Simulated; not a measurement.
# Formation energy of C_Ga in GaP

C on a Ga site (C_Ga) in GaP (F4̄3m), in a supercell of 54 atoms, by r²SCAN. Formation energies are given with chemical potentials of the pure elements. For Ga that is the Ga-rich limit. Other conditions shift all charge states alike, by an amount that depends on the compounds of C too. The solid line is the lowest formation energy, dotted lines continue each charge state, and the slope is the charge.

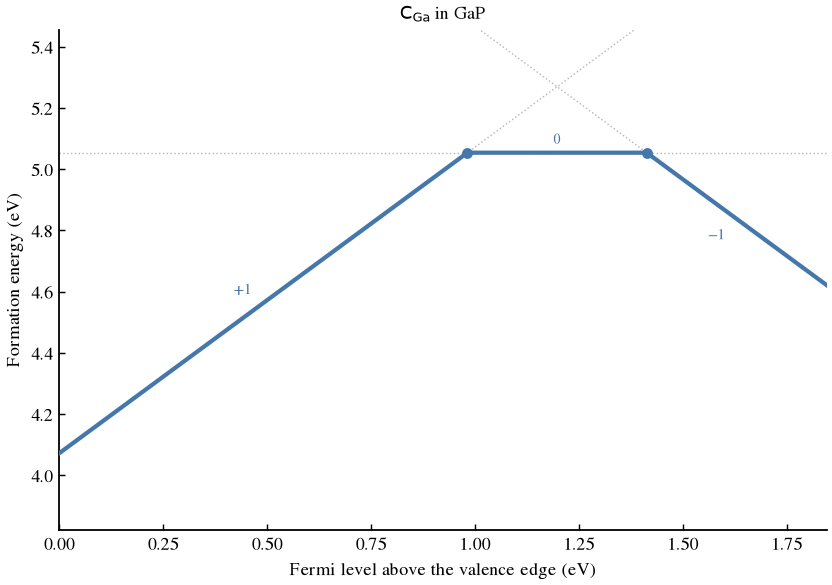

As the Fermi level rises through the gap, the lowest state goes +1 → 0 → −1. The transition levels are ε(+1/0) = 0.98 eV and ε(0/−1) = 1.41 eV, counted from the valence edge.

Charge states from +1 to −1 were run. The corrections for finite cell size reach 0.24 eV. The gap is 1.85 eV in r²SCAN, as a rule still less than the measured one. The chemical potential of C is that of the pure element; where a compound with the host's elements holds it more firmly, the true limit is lower, which raises all these energies alike and leaves the levels alone.

Unless a measurement is named, the values are calculated.

Measured cost of this study's runs, whether or not they are used above, all on 4 threads of Arm Neoverse V2, shared host:

| run | level | formula | atoms | charge | k-mesh | cutoff | runs | wall time |
| --- | --- | --- | --- | --- | --- | --- | --- | --- |
| relaxation of atoms | r2SCAN | Ga26P27C | 54 | -1 | 2×2×2 | 500 eV | 1 | 8.5 min |
| relaxation of atoms | r2SCAN, spin-polarised | Ga26P27C | 54 | 0 | 2×2×2 | 500 eV | 1 | 20 min |
| relaxation of atoms | r2SCAN | Ga26P27C | 54 | +1 | 2×2×2 | 500 eV | 1 | 9 min |
| relaxation of atoms | r2SCAN, spin-polarised | Ga26P27C | 54 | -1 | 2×2×2 | 500 eV | 1 | 31 min |
| relaxation of atoms | r2SCAN, spin-polarised | Ga26P27C | 54 | +1 | 2×2×2 | 500 eV | 1 | 20 min |
| relaxation of atoms | r2SCAN | GaP | 2 | 0 | 6×6×6 | 500 eV | 1 | 2.3 s |
| SCF, from a saved state | r2SCAN | Ga26P27C | 54 | -1 | 2×2×2 | 500 eV | 1 | 99 s |
| SCF, from a saved state | r2SCAN, spin-polarised | Ga26P27C | 54 | 0 | 2×2×2 | 500 eV | 4 | 6 to 6.6 min each |
| SCF and fields at the nuclei, from a saved state | r2SCAN, spin-polarised | Ga26P27C | 54 | 0 | 2×2×2 | 500 eV | 1 | 3.2 min |
| SCF, from a saved state | r2SCAN | Ga26P27C | 54 | +1 | 2×2×2 | 500 eV | 1 | 1.7 min |
| SCF and fields at the nuclei, from a saved state | r2SCAN, spin-polarised | Ga26P27C | 54 | -1 | 2×2×2 | 500 eV | 1 | 3.7 min |
| SCF and fields at the nuclei, from a saved state | r2SCAN, spin-polarised | Ga26P27C | 54 | +1 | 2×2×2 | 500 eV | 1 | 3.1 min |
| SCF and bands | r2SCAN | GaP | 2 | 0 | 6×6×6 | 500 eV | 1 | 3.7 s |
| place-levels (post-processing) | r2SCAN | Ga26P27C | 54 | 0 | – | – | 1 | 0.5 s |

Each time is that of one step. Some steps read the files of earlier runs, which need not all be listed here.
